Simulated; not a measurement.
# Lattice vibrations of MoP along high-symmetry lines

MoP in the hexagonal space group P6̄m2; a = 3.241 Å and c = 3.195 Å. Frequencies computed with PBE by linear response on a 3 × 3 × 4 mesh of wavevectors (a plane-wave cutoff of 420 eV and 15 × 15 × 12 k-points), at the computed lattice constants. The density of states beside it is slightly smoothed.

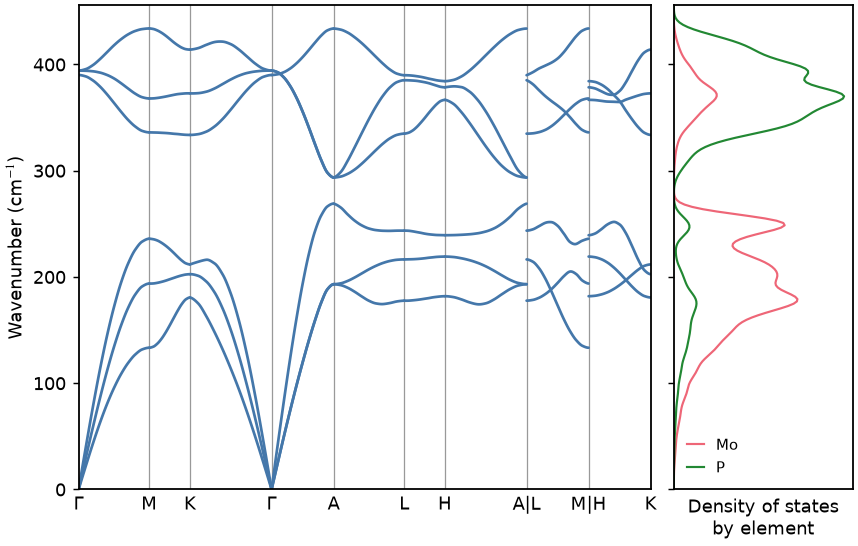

Six branches are drawn, three for each of the two atoms of the primitive cell. A gap from 269 to 294 cm⁻¹ parts the acoustic from the optical branches. Under the gap Mo carries about 85 % of the kinetic energy, over it P carries about 85 %. Next to Γ, towards M, the slopes of the three acoustic branches are 3.7, 4.9 and 6.6 km/s; these are the speeds of sound in that direction.

Cost of the run (DFPT phonons, PBE, MoP, 2 atoms, k-mesh 15×15×12, cutoff 420 eV, q-mesh 3×3×4): 6 min of wall time on 4 threads of AMD EPYC 7R43 (Zen 3), shared host.
